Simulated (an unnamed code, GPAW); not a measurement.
## SnS2 (model structure): what the settings do to the optical spectrum

How far do the settings move the optical read-outs of SnS2 (model structure)? The cell was made here by substitution or stacking, whether or not such a phase is known. The cell is first relaxed with the unnamed code.

Program: GPAW 26.7.0. Level of theory: DFT, revPBE, plane-wave PAW (GPAW data sets), scalar-relativistic, RPA, optical limit. Results are calculated unless marked as measured.

### Step 1. The starting structure

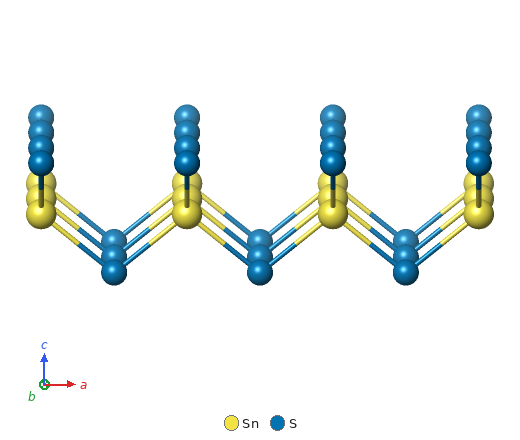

The cell as given, nearly edge on (tin yellow, sulfur blue). 3×3×1 cells are drawn. Some periodic images of atoms are drawn too.

The cell holds 3 atoms: 1 Sn and 2 S. Its edges and angles: a = 3.668 Å, b = 3.668 Å, c = 29.711 Å, α = 90.0°, β = 90.0°, γ = 90.0°. All Ge replaced by Sn in a single layer of GeS2. Vacuum lies along c. The height across the vacuum is the one that the program set for its solve, not the one typed.

### Step 2. Relaxation

Spectra hang on bond lengths, so the cell is first brought to its minimum.

This step: DFT, revPBE, plane-wave PAW, default files, scalar-relativistic, relaxation (unnamed code).

input.yaml reads:

```yaml
crystal:
  lattice:
    - [3.66805766, 0.0, 0.0]
    - [0.0, 3.66805766, 0.0]
    - [0.0, 0.0, 18.80997154]
  atoms:
    - { symbol: Sn, position: [0.0, 0.5, 0.5] }
    - { symbol: S, position: [0.0, 0.0, 0.57856416] }
    - { symbol: S, position: [0.5, 0.5, 0.42143584] }
  periodic: [true, true, false]
kpoints:
  mp_grid: { grid: [6, 6, 1] }
scf:
  occupations: { method: fermi_dirac, width: 0.05 }
hamiltonian:
  xc: revpbe
output:
  forces: true
  stress: true
relax:
  f_tol: 0.02
  max_steps: 50
  cell: {}
```

Run with:

```
> dft run input.yaml --threads 1 --pin off --max-ram 4096MiB --backend cpu --events-out ev --progress --plain --runs-dir out
```

Numbers of over 12 decimals in the logs are rounded to 6 here.

The program printed:

```text
[...]
F+E_penalty+E_count = -7840.47099331 eV   max|allowed force component| = 1.958e-3 eV/Å   (the final SCF, on the basis selected at the relaxed cell)
  cell:  # Å, volume = 434.3981 Å³
    - [3.823703, 0.0, 0]
    - [0.0, 3.823703, 0.0]
    - [0, 0.0, 29.711158]
  atoms:
    - { symbol: Sn, position: [0, 0.500000, 0.316547] }
    - { symbol: S, position: [0, 0.0, 0.368245] }
    - { symbol: S, position: [0.500000, 0.500000, 0.264849] }
[key lines of the parts left out:]
SCF converged after 6 iterations
Free energy (F): -7840.470993 eV
Fermi energy:    -5.351309 eV
P = ½ c Tr σ = 0.0340 N/m
```

Elapsed: 23 s, on 1 thread of Arm Neoverse V2, shared host; peak memory 0.47 GiB.

With the open boundary the program solves in a cell lengthened to 29.7 Å along the normal; volumes below are of that cell.

Step by step:

```csv
step,energy less that of the first step (eV),largest force component (eV/Å),volume (Å³)
1,0.0000,1.4054,399.75
2,-0.2035,0.2273,415.92
3,-0.2282,0.0293,429.50
4,-0.2297,0.0033,434.40
5*,-0.2314,0.0020,434.40
```

Relaxation steps marked * repeat the geometry before them on a plane-wave basis chosen anew for their cell, so energy and pressure can jump there.

Forces are held to the 8 operations that the run works with; a distortion that breaks them can't arise in this run.

```csv
cell as run,before,after,change
a (Å),3.668,3.824,+4.2 %
b (Å),3.668,3.824,+4.2 %
```

The atoms that moved most (Å, along periodic axes as changes of fractional coordinates times the final cell, across vacuum about the mean position):

```csv
atom,dx,dy,dz,length
S2,0.000,0.000,0.058,0.058
S3,0.000,0.000,-0.058,0.058
```

Final coordinates:

```cif
data_structure
_symmetry_space_group_name_H-M 'P 1'
_symmetry_Int_Tables_number 1
_cell_length_a 3.8237
_cell_length_b 3.8237
_cell_length_c 29.7112
_cell_angle_alpha 90.000
_cell_angle_beta 90.000
_cell_angle_gamma 90.000
_cell_volume 434.40
loop_
_atom_site_label
_atom_site_type_symbol
_atom_site_fract_x
_atom_site_fract_y
_atom_site_fract_z
_atom_site_occupancy
Sn1 Sn 0.00000 0.50000 0.31655 1
S2 S 0.00000 0.00000 0.36825 1
S3 S 0.50000 0.50000 0.26485 1
```

The relaxation ends with a largest force component of 0.0020 eV/Å.

### Step 3. Ground state

The self-consistent density comes first; it also tells whether there is a gap, which decides the occupations and the need for a Drude term.

This step: DFT, revPBE, plane-wave PAW (GPAW data sets), scalar-relativistic, ground state (GPAW 26.7.0).

The cell differs from the one that the last finished run ended in (c 29.711 → 18.810 Å).

gs.py reads:

```python
from ase import Atoms
from ase.dft.bandgap import bandgap
from gpaw import GPAW, PW, FermiDirac

atoms = Atoms(['Sn', 'S', 'S'],
              cell=[[3.823703092000, 0.000000000000, 0.000000000000],
                    [0.000000000000, 3.823703092000, 0.000000000000],
                    [0.000000000000, 0.000000000000, 18.809971540000]],
              scaled_positions=[[0.000000000000, 0.500000000000, 0.500000000000],
                                [0.000000000000, 0.000000000000, 0.581659262600],
                                [0.500000000000, 0.500000000000, 0.418340737400]],
              pbc=[True, True, False])
atoms.calc = GPAW(mode=PW(500), xc='revPBE', kpts={'size': (6, 6, 1), 'gamma': True},
                  occupations=FermiDirac(0.05), maxiter=150, txt='gs.txt')
print('energy (eV)', atoms.get_potential_energy())
print('Fermi level (eV)', atoms.calc.get_fermi_level())
print('valence electrons', atoms.calc.get_number_of_electrons())
print('gap (eV)', bandgap(atoms.calc, output=None)[0])
print('direct gap (eV)', bandgap(atoms.calc, direct=True, output=None)[0])
atoms.calc.write('gs.gpw')
```

Run with:

```
> OMP_NUM_THREADS=1 python gs.py
```

The program printed:

```text
__  _  _
 | _ |_)|_||  |
 |__||  | ||/\| - 26.7.0

Versions:
  Python: 3.12.14
  ASE:    3.29.0
  Numpy:  2.5.5
  Scipy:  1.18.1
  Libxc:  7.0.0

Input parameters:
  mode=PW(ecut=500.0),
  kpts=MonkhorstPack(size=(6, 6, 1), gamma=True),
  maxiter=150,
  occupations=Occupations(name='fermi-dirac', width=0.05, fixmagmom=False),
  xc=XC(name='revPBE')

Diagonalizing LCAO Hamiltonian
Converting LCAO to pw mode
[...]
|         15 |         2.639 |     0.000 |
|         16 |         2.639 |     0.000 |

Gap: 1.434 eV
Transition (v -> c):
  (s=0, k=3, n=12, [0.00, 0.50, 0.00]) -> (s=0, k=0, n=13, [0.00, 0.00, 0.00])
Direct/indirect transitions are different
Direct gap: 1.688 eV
Transition at: (s=0, k=0, n=12, [0.00, 0.00, 0.00])
vacuum-level: 2.768  # V

--- standard output ---
energy (eV) -12.458144
Fermi level (eV) -2.585278
valence electrons 26.0
gap (eV) 1.433553
direct gap (eV) 1.688430
[key lines of the parts left out:]
Converged in 10 steps
Free energy:     -12.458144
dipole moment: (-25.023784, -12.288822, 0.000014)  # |e|*Ang
```

Read-outs, printed or worked out from the files:

```
energy                 : -12.46 eV
Fermi energy           : -2.585 eV
gap on the k-mesh      : 1.434 eV
direct gap on the mesh : 1.688 eV
electrons              : 26
```

There is a gap, 1.43 eV on this mesh (points off the mesh can give less), so no carriers' term is needed.

### Step 4. Bands for the response

At the fixed density, many empty bands are solved on the mesh of the response, since the spectrum sums over them.

This step: DFT, revPBE, plane-wave PAW (GPAW data sets), scalar-relativistic, bands at fixed density (GPAW 26.7.0).

nscf.py reads:

```python
from ase.dft.bandgap import bandgap
from gpaw import GPAW, FermiDirac

calc = GPAW('gs.gpw').fixed_density(kpts={'size': (18, 18, 1), 'gamma': True}, nbands=61, convergence={'bands': 55},
                                    occupations=FermiDirac(0.001), txt='nscf.txt')
print('gap (eV)', bandgap(calc, output=None)[0])
print('direct gap (eV)', bandgap(calc, direct=True, output=None)[0])
print('top band over the Fermi level (eV)', min(calc.get_eigenvalues(kpt=k)[54] for k in range(len(calc.get_ibz_k_points()))) - calc.get_fermi_level())
calc.write('full.gpw', mode='all')
```

Run with:

```
> OMP_NUM_THREADS=1 python nscf.py
```

The program printed:

```text
Diagonalizing LCAO Hamiltonian
Converting LCAO to pw mode
convergence criteria:
- Maximum integral of absolute [eigenst]ate change: 4e-08 eV^2 / valence electron
maximum number of iterations: 150

SCF iterations
|iter     |      energy | eigst |  dens |
|iter:   1||             | +3.63 |       |
|iter:   2||             | +2.21 |       |
|iter:   3||             | +1.28 |       |
[...]
|iter:  13||             | -6.67 |       |
|iter:  14||             | -7.13 |       |
|iter:  15||             | -7.51c|       |
SCF steps: 15
  __  _  _
 | _ |_)|_||  |
 |__||  | ||/\| - 26.7.0

Versions:
  Python: 3.12.14
  ASE:    3.29.0
  Numpy:  2.5.5
  Scipy:  1.18.1
  Libxc:  7.0.0

Input parameters:
  mode=PW(ecut=500.0),
  convergence={'bands': 55},
  gpts=array([20, 20, 98]),
  kpts=MonkhorstPack(size=(18, 18, 1), gamma=True),
  maxiter=150,
  nbands=61,
  occupations=Occupations(name='fermi-dirac', width=0.001, fixmagmom=False),
  parallel={},
  xc=XC(name='revPBE')

--- standard output ---
gap (eV) 1.433553
direct gap (eV) 1.688430
top band over the Fermi level (eV) 17.237032174259
```

### Step 5. Dielectric function, RPA

Transitions between filled and empty bands, summed over the zone, give the optical response, so mesh, band count and broadening shape it.

The induced potential is part of this response.

This step: DFT, revPBE, plane-wave PAW (GPAW data sets), scalar-relativistic, RPA, optical limit (GPAW 26.7.0).

df.py reads:

```python
from gpaw.response.df import DielectricFunction

df = DielectricFunction('full.gpw', frequencies={'type': 'nonlinear', 'domega0': 0.03, 'omega2': 8},
                        ecut=50,
                        eta=0.2,
                        nbands=55,
                        truncation='2D',
                        txt='df.txt')
for direction in ['x', 'z']:
    df.get_polarizability(xc='RPA', direction=direction, filename=f'df_{direction}.csv')
```

Run with:

```
> OMP_NUM_THREADS=1 python df.py
```

The program printed:

```text
Using integrator: PointIntegrator
NonLinearFrequencyDescriptor(from 0.000 to 41.107 eV, 439 points)
Nonperiodic BCs:  [False False  True]
Using integrator: PointIntegrator
NonLinearFrequencyDescriptor(from 0.000 to 41.107 eV, 439 points)
Nonperiodic BCs:  [False False  True]

Calculating chi0 body with:
    Ground state adapter containing:
    Number of spins: 1
    Number of kpoints: 324
    Number of irreducible kpoints: 100
    Number of completely occupied states: 13
    Number of partially occupied states: 13

    Linear response parametrization:
    q_c: [0.0, 0.0, 0.0]
[...]
Calculating chi0 optical extensions with:
    Ground state adapter containing:
    Number of spins: 1
    Number of kpoints: 324
    Number of irreducible kpoints: 100
    Number of completely occupied states: 13
    Number of partially occupied states: 13

    Linear response parametrization:
    Number of frequency points: 439
    Planewave cutoff: 50.0
    Number of bands: 55
    Number of planewaves: 201
    Broadening (eta): 0.2
Integrating chi0 head and wings.

Symmetries of q_c:
    Direct symmetries (Uq -> q): 4
    Indirect symmetries (TUq -> q): 4
In total 8 allowed symmetries.

100 groups of equivalent kpoints. 69.135802% reduction.

Integral kind: spectral function wings
```

Numbers from this step:

* static polarisability along x: 2.026 Å
* strongest absorbance peak: 5.196 eV
* peak absorbance: 9.320 %

The absorbance of the free sheet, E ∥ x has structure finer than the step of the table below, so its rows give means over 1 eV, whole bins alone (the curve runs from 0 to 17.2 eV). Peaks (eV: height): 4.2: 8.61, 5.2: 9.31, 8.1: 8.14.

Values under the direct gap are tails of Lorentzian lines. Table of absorbance of the free sheet, E ∥ x by photon energy; means over each step:

```csv
photon energy (eV),"absorbance of the free sheet, E ∥ x (%)"
1,0.0592
2,0.682
3,1.16
4,6.28
5,8.24
6,7.30
7,7.55
8,7.83
9,6.99
10,5.69
11,5.60
12,5.34
13,3.61
14,2.82
15,2.93
16,2.96
```

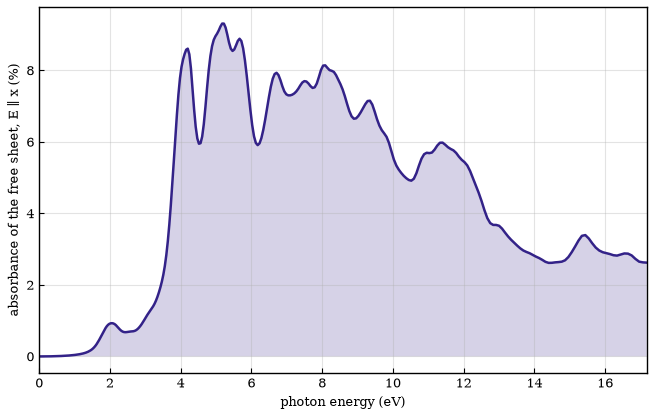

Absorbance of the free sheet, E ∥ x, plotted against photon energy.

### Step 6. Fewer bands

The geometry of step 5 again, with the band count changed.

How many empty bands does the window need?

df.py: that of step 5 with these lines changed.

```diff
@@ -5,6 +5,6 @@
                         eta=0.2,
-                        nbands=55,
+                        nbands=27,
                         truncation='2D',
                         txt='df.txt')
-for direction in ['x', 'z']:
+for direction in ['x']:
     df.get_polarizability(xc='RPA', direction=direction, filename=f'df_{direction}.csv')
```

Run with:

```
> OMP_NUM_THREADS=1 python df.py
```

The program printed:

```text
Using integrator: PointIntegrator
NonLinearFrequencyDescriptor(from 0.000 to 33.644 eV, 410 points)
Nonperiodic BCs:  [False False  True]
Using integrator: PointIntegrator
NonLinearFrequencyDescriptor(from 0.000 to 33.644 eV, 410 points)
Nonperiodic BCs:  [False False  True]

Calculating chi0 body with:
    Ground state adapter containing:
    Number of spins: 1
    Number of kpoints: 324
    Number of irreducible kpoints: 100
    Number of completely occupied states: 13
    Number of partially occupied states: 13

    Linear response parametrization:
    q_c: [0.0, 0.0, 0.0]
[...]
Calculating chi0 optical extensions with:
    Ground state adapter containing:
    Number of spins: 1
    Number of kpoints: 324
    Number of irreducible kpoints: 100
    Number of completely occupied states: 13
    Number of partially occupied states: 13

    Linear response parametrization:
    Number of frequency points: 410
    Planewave cutoff: 50.0
    Number of bands: 27
    Number of planewaves: 201
    Broadening (eta): 0.2
Integrating chi0 head and wings.

Symmetries of q_c:
    Direct symmetries (Uq -> q): 4
    Indirect symmetries (TUq -> q): 4
In total 8 allowed symmetries.

100 groups of equivalent kpoints. 69.135802% reduction.

Integral kind: spectral function wings
```

Read-outs, printed or worked out from the files:

* static polarisability along x: 1.996 Å
* strongest absorbance peak: 5.217 eV
* peak absorbance: 9.170 %

The runs together. The absorbance of the free sheet by photon energy; read off at these points:

```csv
photon energy (eV),base run (%),fewer bands (%)
0.0,0,0
1.0,0.0412,0.0406
2.0,0.918,0.907
3.0,1.07,1.05
4.0,7.93,7.83
4.2,8.61,8.52
5.0,8.98,8.61
5.2,9.31,9.15
6.0,6.65,6.84
7.0,7.32,-
8.0,8.08,-
9.0,6.70,-
10.0,5.59,-
11.0,5.69,-
11.4,5.98,-
12.0,5.45,-
13.0,3.66,-
14.0,2.81,-
15.0,2.84,-
15.4,3.39,-
16.0,2.90,-
17.0,2.64,-
```

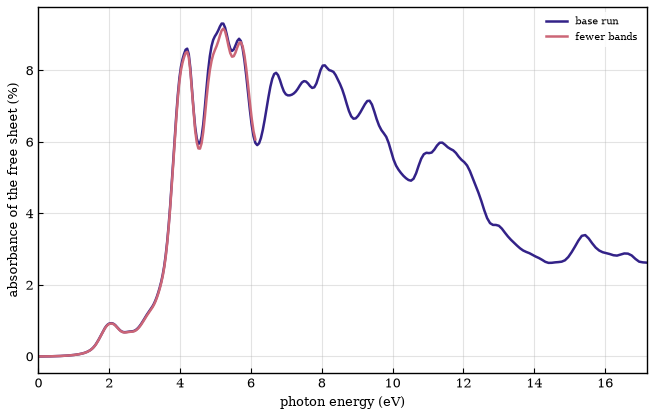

Absorbance of the free sheet against photon energy.

The static polarisability goes from 2.03 to 2.00 Å.

### Step 7. Scissors of 1.5 eV

A scissors shift moves all empty bands up rigidly, as a cheap stand-in for the quasiparticle correction.

df.py: that of step 6 with these lines changed.

```diff
@@ -5,4 +5,5 @@
                         eta=0.2,
-                        nbands=27,
+                        nbands=55,
                         truncation='2D',
+                        eshift=1.5,
                         txt='df.txt')
```

Run with:

```
> OMP_NUM_THREADS=1 python df.py
```

The program printed:

```text
Using integrator: PointIntegrator
NonLinearFrequencyDescriptor(from 0.000 to 41.107 eV, 439 points)
Nonperiodic BCs:  [False False  True]
Using integrator: PointIntegrator
NonLinearFrequencyDescriptor(from 0.000 to 41.107 eV, 439 points)
Nonperiodic BCs:  [False False  True]

Calculating chi0 body with:
    Ground state adapter containing:
    Number of spins: 1
    Number of kpoints: 324
    Number of irreducible kpoints: 100
    Number of completely occupied states: 13
    Number of partially occupied states: 13

    Linear response parametrization:
    q_c: [0.0, 0.0, 0.0]
[...]
Calculating chi0 optical extensions with:
    Ground state adapter containing:
    Number of spins: 1
    Number of kpoints: 324
    Number of irreducible kpoints: 100
    Number of completely occupied states: 13
    Number of partially occupied states: 13

    Linear response parametrization:
    Number of frequency points: 439
    Planewave cutoff: 50.0
    Number of bands: 55
    Number of planewaves: 201
    Broadening (eta): 0.2
Integrating chi0 head and wings.

Symmetries of q_c:
    Direct symmetries (Uq -> q): 4
    Indirect symmetries (TUq -> q): 4
In total 8 allowed symmetries.

100 groups of equivalent kpoints. 69.135802% reduction.

Integral kind: spectral function wings
```

Numbers from this step:

```
static polarisability along x : 1.586 Å
strongest absorbance peak     : 6.688 eV
peak absorbance               : 11.80 %
```

The absorbance of the free sheet has structure finer than the step of the table below, so its rows give means over 1 eV, whole bins alone (the curve runs from 0 to 17.2 eV). Peaks (eV: height): base run 4.2: 8.61, 5.2: 9.31, 8.1: 8.14; scissors of 1.5 eV 5.7: 11.4, 6.7: 11.8, 8.2: 9.65.

The runs together. Absorbance of the free sheet against photon energy; means over each step:

```csv
photon energy (eV),base run (%),scissors of 1.5 eV (%)
1,0.0592,0.0119
2,0.682,0.0638
3,1.16,0.648
4,6.28,1.31
5,8.24,4.44
6,7.30,9.94
7,7.55,10.9
8,7.83,8.59
9,6.99,9.05
10,5.69,8.80
11,5.60,7.66
12,5.34,6.05
13,3.61,6.59
14,2.82,5.03
15,2.93,3.58
16,2.96,3.03
```

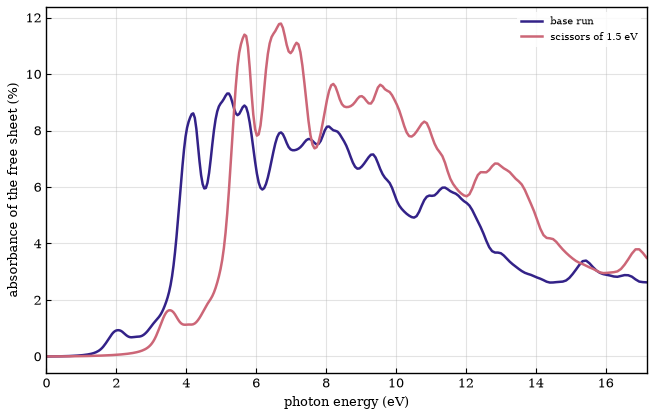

Absorbance of the free sheet, plotted against photon energy.

The static polarisability goes from 2.03 to 1.59 Å and the strongest peak goes from 5.20 to 6.69 eV.

### Step 8. Broadening, 0.02 eV

Only the lines' width or shape changes, not the transitions.

df.py: that of step 7 with these lines changed.

```diff
@@ -4,6 +4,5 @@
                         ecut=50,
-                        eta=0.2,
+                        eta=0.02,
                         nbands=55,
                         truncation='2D',
-                        eshift=1.5,
                         txt='df.txt')
```

Run with:

```
> OMP_NUM_THREADS=1 python df.py
```

The program printed:

```text
Using integrator: PointIntegrator
NonLinearFrequencyDescriptor(from 0.000 to 41.107 eV, 439 points)
Nonperiodic BCs:  [False False  True]
Using integrator: PointIntegrator
NonLinearFrequencyDescriptor(from 0.000 to 41.107 eV, 439 points)
Nonperiodic BCs:  [False False  True]

Calculating chi0 body with:
    Ground state adapter containing:
    Number of spins: 1
    Number of kpoints: 324
    Number of irreducible kpoints: 100
    Number of completely occupied states: 13
    Number of partially occupied states: 13

    Linear response parametrization:
    q_c: [0.0, 0.0, 0.0]
[...]
Calculating chi0 optical extensions with:
    Ground state adapter containing:
    Number of spins: 1
    Number of kpoints: 324
    Number of irreducible kpoints: 100
    Number of completely occupied states: 13
    Number of partially occupied states: 13

    Linear response parametrization:
    Number of frequency points: 439
    Planewave cutoff: 50.0
    Number of bands: 55
    Number of planewaves: 201
    Broadening (eta): 0.02
Integrating chi0 head and wings.

Symmetries of q_c:
    Direct symmetries (Uq -> q): 4
    Indirect symmetries (TUq -> q): 4
In total 8 allowed symmetries.

100 groups of equivalent kpoints. 69.135802% reduction.

Integral kind: spectral function wings
```

This step gave:

| Property | Result |
| --- | --- |
| static polarisability along x | 2.030 Å |

The sum runs over mesh points 0.09 Å⁻¹ apart with no interpolation, so peaks are partly noise of the mesh and static values carry its error.

The absorbance of the free sheet has structure finer than the step of the table below, so its rows give means over 1 eV, whole bins alone (the curve runs from 0 to 17.2 eV). Peaks (eV: height): base run 4.2: 8.61, 5.2: 9.31, 8.1: 8.14; broadening, 0.02 eV 4.0: 14.1, 4.2: 18.8, 4.8: 12.6, 4.9: 13.2, 5.2: 12.7, 5.7: 12.5, 8.0: 10.1.

The runs together. Table of absorbance of the free sheet by photon energy; means over each step:

```csv
photon energy (eV),base run (%),"broadening, 0.02 eV (%)"
1,0.0592,0.00660
2,0.682,0.724
3,1.16,0.734
4,6.28,6.92
5,8.24,8.53
6,7.30,7.08
7,7.55,7.97
8,7.83,8.11
9,6.99,7.13
10,5.69,5.42
11,5.60,5.66
12,5.34,5.53
13,3.61,3.34
14,2.82,2.58
15,2.93,2.91
16,2.96,2.86
```

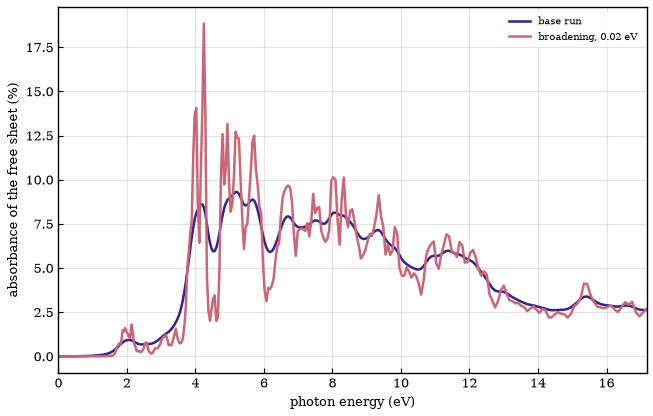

Absorbance of the free sheet against photon energy.

The static polarisability stays at 2.03 Å.

(Part 1 of 2 ends here.)

[Machine, clock and banner lines and Python warnings are left out of the logs.]

[Logs are printed without paths, hosts, clocks, repeated set-up lines and the standing remarks that a program may print on its own settings, such as how far it seeks lower states.]

[Hosts, paths, dates, database ids (printed as entryN), source tags and the programs' standing remarks are cut or masked in the printed files.]
